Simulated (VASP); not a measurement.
# C (Graphite) with r2SCAN + rVV10: from relaxation to properties

Aim: relax C (Graphite) with r2SCAN + rVV10, compute its properties on that cell and hold them against experiment. The steps: relaxing cell and atoms (r2SCAN + rVV10), density, ELF and potential (r2SCAN + rVV10), bands along the symmetry lines (r2SCAN + rVV10), total and projected DOS (r2SCAN + rVV10) and vibrations at Γ (r2SCAN + rVV10). Left out of this account: 1 further run (core levels: core levels are not valid at this level). The start is a cell from a database of measured crystal structures.

Method: r2SCAN with rVV10; plane waves and PAW (C), in VASP 6.6.1.

The experiments to compare with:

For C, hexagonal graphite (graphite, literature value, 300 K), “Defect topology and annihilation by cooperative cascading movement of atoms in highly neutron irradiated graphite” (2020, arxiv:2002.05975) quotes earlier work: lattice constant a 2.462 Å [literature value quoted for comparison with calculation]; lattice constant c 6.707 Å [literature value quoted for comparison with calculation].

“Can buckling account for the features seen in graphite's Raman spectra?” (2005, arxiv:cond-mat/0510783) quotes from earlier work for C, hexagonal graphite (graphite, earlier literature report): Raman mode (low-frequency E2g mode, zone centre) 42 cm⁻¹ [literature value quoted in the introduction].

“The phonon dispersion of graphite by inelastic x-ray scattering” (2007, arxiv:0705.2418) quotes from earlier work for C, hexagonal graphite (earlier work): infrared mode (A2u mode at Gamma) 107.5 meV [literature value quoted in introductory discussion; measurement details not given]; infrared mode (E1u IR-active mode at Gamma) 196.9 meV [literature value quoted in introductory discussion; measurement details not given].

The database entry behind the starting cell differs from later determinations by our own check (0.1 to 0.3 % short, probably kX units), so it need not match the best structure at ambient conditions.

### 1. Set-up

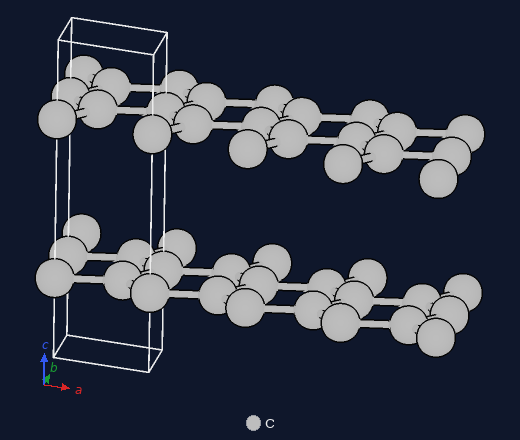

Start, viewed slightly off an axis; carbon light grey. 4×2×1 cells are drawn. Bonds to atoms that aren't drawn are left out. Some periodic images of atoms are drawn too.

### 2. Relaxing cell and atoms (r2SCAN + rVV10)

The start need not lie at this functional's minimum. ISIF = 3 frees volume, shape and positions, and EDIFFG sets the threshold on forces and stress at which the search stops. r2SCAN adds the kinetic-energy density, costs more than a GGA and is run with LASPH. LUSE_VDW switches on a nonlocal correlation term for dispersion.

Input file INCAR:

```
SYSTEM = C
PREC = Accurate
ENCUT = 520
EDIFF = 1E-06
NELM = 100
ISMEAR = 0
SIGMA = 0.05
LREAL = .FALSE.
ALGO = Normal
METAGGA = R2SCAN
LUSE_VDW = .TRUE.
IVDW_NL = 2
BPARAM = 11.95
CPARAM = 0.0093
LASPH = .TRUE.
NBANDS = 14
LORBIT = 11
LWAVE = .FALSE.
LCHARG = .FALSE.
KPAR = 4
IBRION = 2
NSW = 60
ISIF = 3
EDIFFG = -0.01
```

Input file POSCAR:

```
C
1.0
    2.4560000000      0.0000000000      0.0000000000
   -1.2280000000      2.1269583917      0.0000000000
    0.0000000000      0.0000000000      6.6960000000
C
4
Direct
    0.0000000000      0.0000000000      0.7500000000
    0.0000000000      0.0000000000      0.2500000000
    0.3333333333      0.6666666667      0.7500000000
    0.6666666667      0.3333333333      0.2500000000
```

Input file KPOINTS:

```
Automatic mesh
0
Gamma
10 10 4
0 0 0
```

PAW data sets: C (PBE family, release 64).

Run with:

```
$ mpirun -np 4 vasp_std
```

The program printed:

```text
[banner, memory and clock lines left out]
running    4 mpi-ranks, on    1 nodes
 distrk:  each k-point on    1 cores,    4 groups
 distr:  one band on    1 cores,    1 groups

 POSCAR found type information on POSCAR C
 POSCAR found :  1 types and       4 ions
|                                                                             |
|               ----> ADVICE to this user running VASP <----                  |
|                                                                             |
|     You have switched on vdW-DFT.                                           |
|     This routine was written and supplied by Jiri Klimes. We recommend      |
|     that you carefully read and cite the following publications:            |
|       J. Klimes, D.R. Bowler, A. Michelides                                 |
|          J. Phys.: Cond Matt. 22 022201 (2010)                              |
|       J. Klimes, D.R. Bowler, A. Michelides                                 |
|          Phys. Rev. B. 83, 195131 (2011)                                    |
|     and references therein.                                                 |
|                                                                             |

|                                                                             |
|               ----> ADVICE to this user running VASP <----                  |
|                                                                             |
|     You enforced a specific xc type in the INCAR file but a different       |
|     [... a line on the potential file left out ...]
|     I HOPE YOU KNOW WHAT YOU ARE DOING!                                     |
|                                                                             |

 LDA part: xc-table for (None), standard interpolation
 POSCAR, INCAR and KPOINTS ok, starting setup
 FFT: planning ... GRIDC
 FFT: planning ... GRID_SOFT
 FFT: planning ... GRID
 WAVECAR not read
 entering main loop
       N       E                     dE             d eps       ncg     rms          rms(c)
Total rVV10 correction in eV:      0.2383433    16.1851679
Total rVV10 correction in eV:      0.2383433    16.1851679
Total rVV10 correction in eV:      0.2383433    16.1851679
Total rVV10 correction in eV:      0.2383433    16.1851679
DAV:   1     0.325649534400E+02    0.32565E+02   -0.81836E+03  1176   0.108E+03
DAV:   2    -0.422678789527E+02   -0.74833E+02   -0.67609E+02  1604   0.208E+02
DAV:   3    -0.451534965005E+02   -0.28856E+01   -0.28680E+01  1518   0.399E+01
DAV:   4    -0.451806375809E+02   -0.27141E-01   -0.27125E-01  1476   0.453E+00
DAV:   5    -0.451811639580E+02   -0.52638E-03   -0.52618E-03  1530   0.599E-01    0.828E+00
Total rVV10 correction in eV:      0.2646392    16.1851674
Total rVV10 correction in eV:      0.2646392    16.1851674
Total rVV10 correction in eV:      0.2646392    16.1851674
Total rVV10 correction in eV:      0.2646392    16.1851674
DAV:   6    -0.398765409572E+02    0.53046E+01   -0.10811E+00  1296   0.738E+00    0.586E+00
Total rVV10 correction in eV:      0.3027701    16.1851674
Total rVV10 correction in eV:      0.3027701    16.1851674
Total rVV10 correction in eV:      0.3027701    16.1851674
Total rVV10 correction in eV:      0.3027701    16.1851674
DAV:   7    -0.394282978330E+02    0.44824E+00   -0.12168E+00  1332   0.751E+00    0.185E+00
Total rVV10 correction in eV:      0.3074615    16.1851674
Total rVV10 correction in eV:      0.3074615    16.1851674
Total rVV10 correction in eV:      0.3074615    16.1851674
Total rVV10 correction in eV:      0.3074615    16.1851674
DAV:   8    -0.394357196699E+02   -0.74218E-02   -0.39773E-02  1500   0.135E+00    0.671E-01
Total rVV10 correction in eV:      0.3113480    16.1851674
Total rVV10 correction in eV:      0.3113480    16.1851674
Total rVV10 correction in eV:      0.3113480    16.1851674
Total rVV10 correction in eV:      0.3113480    16.1851674
DAV:   9    -0.394374338760E+02   -0.17142E-02   -0.13084E-03  1344   0.325E-01    0.334E-02
Total rVV10 correction in eV:      0.3117456    16.1851674
Total rVV10 correction in eV:      0.3117456    16.1851674
Total rVV10 correction in eV:      0.3117456    16.1851674
Total rVV10 correction in eV:      0.3117456    16.1851674
DAV:  10    -0.394374660294E+02   -0.32153E-04   -0.25111E-05  1544   0.437E-02    0.277E-02
Total rVV10 correction in eV:      0.3119802    16.1851674
Total rVV10 correction in eV:      0.3119802    16.1851674
Total rVV10 correction in eV:      0.3119802    16.1851674
Total rVV10 correction in eV:      0.3119802    16.1851674
DAV:  11    -0.394374746729E+02   -0.86435E-05   -0.36471E-06  1356   0.178E-02    0.301E-03
Total rVV10 correction in eV:      0.3120179    16.1851674
Total rVV10 correction in eV:      0.3120179    16.1851674
Total rVV10 correction in eV:      0.3120179    16.1851674
Total rVV10 correction in eV:      0.3120179    16.1851674
DAV:  12    -0.394374750112E+02   -0.33837E-06   -0.19878E-07  1134   0.377E-03
Total rVV10 correction in eV:      0.3120160    16.1851674
Total rVV10 correction in eV:      0.3120160    16.1851674
Total rVV10 correction in eV:      0.3120160    16.1851674
Total rVV10 correction in eV:      0.3120160    16.1851674
Total rVV10 correction in eV:      0.3120182    16.1851674
Total rVV10 correction in eV:      0.3120182    16.1851674
Total rVV10 correction in eV:      0.3120182    16.1851674
Total rVV10 correction in eV:      0.3120182    16.1851674
   1 F= -.39437475E+02 E0= -.39437475E+02  d E =-.394375E+02
 curvature:   0.00 expect dE= 0.000E+00 dE for cont linesearch  0.000E+00
 trial: gam= 0.00000 g(F)=  0.849E-46 g(S)=  0.527E-03 ort = 0.000E+00 (trialstep = 0.100E+01)
 search vector abs. value=  0.527E-03
 bond charge predicted
       N       E                     dE             d eps       ncg     rms          rms(c)
Total rVV10 correction in eV:      0.3121558    16.1851674
Total rVV10 correction in eV:      0.3121558    16.1851674
Total rVV10 correction in eV:      0.3121558    16.1851674
Total rVV10 correction in eV:      0.3121558    16.1851674
DAV:   1    -0.394371568480E+02    0.31782E-03   -0.14151E-02  1242   0.107E+00    0.725E-02
Total rVV10 correction in eV:      0.3120789    16.1851673
Total rVV10 correction in eV:      0.3120789    16.1851673
Total rVV10 correction in eV:      0.3120789    16.1851673
Total rVV10 correction in eV:      0.3120789    16.1851673
DAV:   2    -0.394371593931E+02   -0.25451E-05   -0.31739E-04  1548   0.146E-01    0.551E-02
Total rVV10 correction in eV:      0.3119604    16.1851673
Total rVV10 correction in eV:      0.3119604    16.1851673
Total rVV10 correction in eV:      0.3119604    16.1851673
Total rVV10 correction in eV:      0.3119604    16.1851673
DAV:   3    -0.394371137664E+02    0.45627E-04   -0.67467E-05  1284   0.617E-02    0.857E-03
Total rVV10 correction in eV:      0.3119580    16.1851673
Total rVV10 correction in eV:      0.3119580    16.1851673
Total rVV10 correction in eV:      0.3119580    16.1851673
Total rVV10 correction in eV:      0.3119580    16.1851673
DAV:   4    -0.394371137977E+02   -0.31314E-07   -0.28839E-06  1510   0.120E-02
Total rVV10 correction in eV:      0.3119592    16.1851673
Total rVV10 correction in eV:      0.3119592    16.1851673
Total rVV10 correction in eV:      0.3119592    16.1851673
Total rVV10 correction in eV:      0.3119592    16.1851673
Total rVV10 correction in eV:      0.3119563    16.1851673
Total rVV10 correction in eV:      0.3119563    16.1851673
Total rVV10 correction in eV:      0.3119563    16.1851673
Total rVV10 correction in eV:      0.3119563    16.1851673
   2 F= -.39437114E+02 E0= -.39437114E+02  d E =0.361214E-03
 trial-energy change:    0.000361  1 .order    0.000349   -0.000527    0.001225
 step:   0.2921(harm=  0.3007)  dis= 0.00000  next Energy=   -39.437552 (dE=-0.766E-04)
 bond charge predicted
       N       E                     dE             d eps       ncg     rms          rms(c)
Total rVV10 correction in eV:      0.3118595    16.1851673
Total rVV10 correction in eV:      0.3118595    16.1851673
Total rVV10 correction in eV:      0.3118595    16.1851673
Total rVV10 correction in eV:      0.3118595    16.1851673
DAV:   1    -0.394375615434E+02   -0.44778E-03   -0.71096E-03  1242   0.756E-01    0.518E-02
Total rVV10 correction in eV:      0.3119096    16.1851674
Total rVV10 correction in eV:      0.3119096    16.1851674
Total rVV10 correction in eV:      0.3119096    16.1851674
Total rVV10 correction in eV:      0.3119096    16.1851674
DAV:   2    -0.394375673482E+02   -0.58048E-05   -0.15827E-04  1530   0.103E-01    0.393E-02
Total rVV10 correction in eV:      0.3119893    16.1851674
Total rVV10 correction in eV:      0.3119893    16.1851674
Total rVV10 correction in eV:      0.3119893    16.1851674
Total rVV10 correction in eV:      0.3119893    16.1851674
DAV:   3    -0.394375509404E+02    0.16408E-04   -0.33347E-05  1284   0.435E-02    0.597E-03
Total rVV10 correction in eV:      0.3119906    16.1851674
Total rVV10 correction in eV:      0.3119906    16.1851674
Total rVV10 correction in eV:      0.3119906    16.1851674
Total rVV10 correction in eV:      0.3119906    16.1851674
DAV:   4    -0.394375510598E+02   -0.11940E-06   -0.14143E-06  1404   0.840E-03
Total rVV10 correction in eV:      0.3119895    16.1851674
Total rVV10 correction in eV:      0.3119895    16.1851674
Total rVV10 correction in eV:      0.3119895    16.1851674
Total rVV10 correction in eV:      0.3119895    16.1851674
Total rVV10 correction in eV:      0.3119917    16.1851674
Total rVV10 correction in eV:      0.3119917    16.1851674
Total rVV10 correction in eV:      0.3119917    16.1851674
Total rVV10 correction in eV:      0.3119917    16.1851674
   3 F= -.39437551E+02 E0= -.39437551E+02  d E =-.760486E-04
 curvature:  -0.15 expect dE=-0.118E-05 dE for cont linesearch -0.244E-07
 trial: gam=-0.00272 g(F)=  0.413E-45 g(S)=  0.782E-05 ort = 0.925E-05 (trialstep = 0.858E+00)
 search vector abs. value=  0.778E-05
 reached required accuracy - stopping structural energy minimisation
```

Elapsed: 51 s, on 4 MPI ranks of Intel Xeon Platinum 8488C (Sapphire Rapids), shared host; peak memory 0.88 GiB; 3.3 min of CPU time.

The logs omit lines about the potential files and the build; timing stands in the text.

OUTCAR, selected parts (step 2):

```text
ion  position               nearest neighbor table
   1  0.000  0.000  0.750-   3 1.42   3 1.42   3 1.42
   2  0.000  0.000  0.250-   4 1.42   4 1.42   4 1.42
   3  0.333  0.667  0.750-   1 1.42   1 1.42   1 1.42
   4  0.667  0.333  0.250-   2 1.42   2 1.42   2 1.42

  LATTYP: Found a hexagonal cell.
 ALAT       =     2.4560000000
 C/A-ratio  =     2.7263843648

 Subroutine GETGRP returns: Found 24 space group operations
 (whereof 12 operations were pure point group operations)

The static configuration has the point symmetry D_3d.
 The point group associated with its full space group is D_6h.

 Found     42 irreducible k-points:

   k-points           NKPTS =     42   k-points in BZ     NKDIM =     42   number of bands    NBANDS=     14

   dimension x,y,z NGX =    18 NGY =   18 NGZ =   50
   dimension x,y,z NGXF=    36 NGYF=   36 NGZF=  100

   ENCUT  =  520.0 eV  38.22 Ry    6.18 a.u.   4.57  4.57 12.45*2*pi/ulx,y,z

   NELECT =      16.0000    total number of electrons

 k-points in reciprocal lattice and weights: Automatic mesh
   0.00000000  0.00000000  0.00000000       0.003
   0.10000000 -0.00000000  0.00000000       0.015
   0.20000000 -0.00000000  0.00000000       0.015
   0.30000000  0.00000000  0.00000000       0.015
   0.40000000  0.00000000  0.00000000       0.015
   0.50000000  0.00000000  0.00000000       0.007
   0.10000000  0.10000000  0.00000000       0.015
   0.20000000  0.10000000  0.00000000       0.030
   0.30000000  0.10000000  0.00000000       0.030
[...]
0.40000000  0.20000000  0.50000000       0.015
   0.30000000  0.30000000  0.50000000       0.015

 average (electrostatic) potential at core
       1 -52.8739       2 -52.8739       3 -52.8344       4 -52.8344

 E-fermi :   4.3940

 k-point     1 :       0.0000    0.0000    0.0000
  band No.  band energies     occupation
    ...
      4      -2.3086      2.00000
      5       1.4940      2.00000
      6       1.4940      2.00000
      7       1.5137      2.00000
      8       1.5137      2.00000
      9       9.0333      0.00000
     10      13.4013      0.00000
     11      13.4013      0.00000
     12      13.4574      0.00000
     13      13.4574      0.00000
    ...

 k-point     2 :       0.1000   -0.0000    0.0000
  band No.  band energies     occupation
    ...
      4      -2.0202      2.00000
      5       0.4897      2.00000
      6       0.5317      2.00000
      7       0.9786      2.00000
      8       1.0119      2.00000
      9       9.3326      0.00000
     10      13.4720      0.00000
     11      13.5795      0.00000
     12      14.4591      0.00000
     13      14.5153      0.00000
    ...

 k-point     3 :       0.2000   -0.0000    0.0000
  band No.  band energies     occupation
    ...
      4      -1.8767      2.00000
      5      -1.7938      2.00000
      6      -1.1700      2.00000
      7      -0.1155      2.00000
      8      -0.0684      2.00000
      9      10.2320      0.00000
     10      13.2515      0.00000
     11      13.4971      0.00000
     12      13.7082      0.00000
     13      14.2588      0.00000
    ...

  Total        0.0006188      0.0006188     -0.0254528      0.0000000      0.0000000      0.0000000
  in kB        0.0283158      0.0283158     -1.1647426      0.0000000      0.0000000      0.0000000
  external PRESSURE =      -0.3693703 kB  Pullay stress =       0.0000000 kB

  energy-cutoff  :      520.00
  volume of cell :       35.01
      direct lattice vectors                 reciprocal lattice vectors
     2.457270774 -0.000000000  0.000000000     0.406955558  0.234955901 -0.000000000
    -1.228635387  2.128058914 -0.000000000     0.000000000  0.469911802 -0.000000000
     0.000000000  0.000000000  6.695457382     0.000000000  0.000000000  0.149354994

 POSITION                                       TOTAL-FORCE (eV/Angst)
 -----------------------------------------------------------------------------------
      0.00000      0.00000      5.02159        -0.000000     -0.000000      0.000000
      0.00000      0.00000      1.67386         0.000000      0.000000     -0.000000
     -0.00000      1.41871      5.02159        -0.000000     -0.000000     -0.000000
      1.22864      0.70935      1.67386        -0.000000      0.000000      0.000000
 -----------------------------------------------------------------------------------
    total drift:                               -0.000000      0.000000      0.000000

  FREE ENERGIE OF THE ION-ELECTRON SYSTEM (eV)
  ---------------------------------------------------
  free  energy   TOTEN  =       -39.4375510598 eV

  energy  without entropy=      -39.4375510598  energy(sigma->0) =      -39.43755106

 reached required accuracy - stopping structural energy minimisation

 total charge
# of ion       s       p       d       tot
------------------------------------------
    1        0.879   1.782   0.000   2.661
    2        0.879   1.782   0.000   2.661
    3        0.878   1.787   0.000   2.664
    4        0.878   1.787   0.000   2.664
--------------------------------------------------
tot          3.513   7.137   0.000  10.650

[... 3 further parts left out ...]
```

This mesh shows a gap, but another run on the same cell finds none, so it misses the points where the bands meet. The PAW data sets were made with PBE, which is usual practice but a small mismatch for other functionals. The run keeps the 24 symmetry operations of its start, so it cannot find a distortion of lower symmetry.

Little changed from the start: no atom moved by 0.005 Å and no cell edge by 0.1 %.

Numbers from this step:

| Property | Result |
| --- | --- |
| electrons | 16 |
| bands | 14 |
| irreducible k-points | 42 |
| symmetry operations | 24 |
| free energy (TOTEN) | -39.44 eV |
| Fermi energy | 4.394 eV |
| pressure | -0.03694 GPa |
| SCF cycles over all ionic steps | 20 |

It ends with forces that vanish by symmetry and a pressure of -0.04 GPa. The volume lies +0.1 % from that of the database's start.

(Part 1 of 4 ends here.)

[Lines on the potential files, build, host, timing and source positions are cut from VASP's logs without a mark.]

[Logs are printed without paths, hosts, clocks, repeated set-up lines and the standing remarks that a program may print on its own settings, such as how far it seeks lower states.]

[Hosts, paths, dates, database ids (printed as entryN), source tags and the programs' standing remarks are cut or masked in the printed files.]

[A measured line is paired with the nearest computed mode of its activity, which favours agreement.]

[In band tables of VASP the shares of atoms and orbitals are scaled to a sum of 1 inside the atoms' spheres.]
